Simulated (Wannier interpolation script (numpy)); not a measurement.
# Spin Hall conductivity of Nb by two programs

Nb (space group Im3̄m, No. 229), a = 3.328 Å. The same cell went through two programs with PBE and spin–orbit coupling: the unnamed code with norm-conserving potentials and a cutoff of 890 eV, Quantum ESPRESSO with norm-conserving potentials and 952 eV. Both sets of Wannier functions (6 × 6 × 6 k-points) were summed by one script, so the plot compares the states and their Wannier functions, not the sum. In σ^z_xy the upper letter is the direction of the spin, the lower ones those of current and field. The unit, (ħ/e) S/cm, gives half the numbers of ħ/2e.

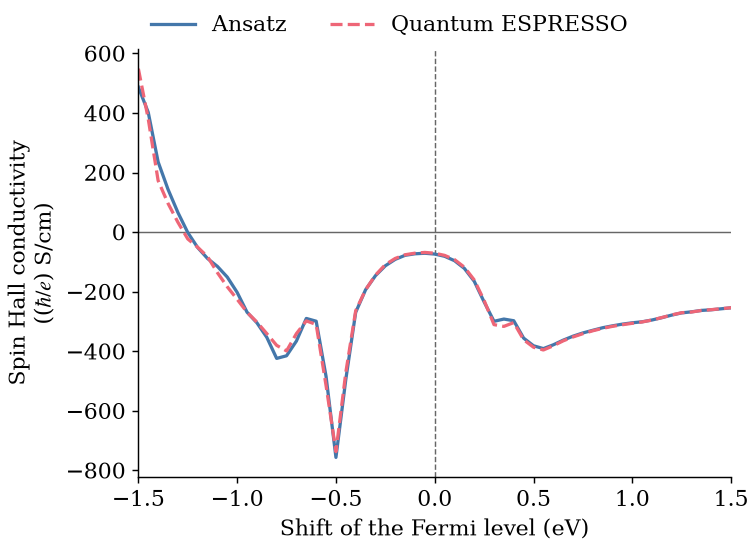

At the Fermi level the spin Hall conductivity σ^z_xy is −74 with the unnamed code and −71 (ħ/e) S/cm with Quantum ESPRESSO. Over the range shown the curves lie at most 63 (ħ/e) S/cm apart, at −1.40 eV, or 8 % of the largest value. The sum holds the intrinsic contribution only, without scattering.

Values given without a source come from calculations.

Measured cost of this study's runs, whether or not they are used above (PBE, spin-orbit, Nb, 1 atom), on shared hosts:

| program | run | k-mesh | cutoff | hardware | wall time |
| --- | --- | --- | --- | --- | --- |
| Wannier interpolation script | sums over meshes up to 132×132×132 | 6×6×6 | 890 eV | 2 threads of Arm Neoverse V1 | 60 s |
| Quantum ESPRESSO's pw.x | SCF | 9×9×9 | 952.4 eV | 2 MPI ranks of Arm Neoverse V1 | 18 s |
| Quantum ESPRESSO's pw.x | states at fixed density | 6×6×6 | 952.4 eV | 2 MPI ranks of Arm Neoverse V1 | 2.5 min |
| Wannier interpolation script | sums over meshes up to 132×132×132 | 6×6×6 | 952.4 eV | 2 threads of Arm Neoverse V1 | 57 s |

Each time is that of one step. Some steps read the files of earlier runs, which need not all be listed here.
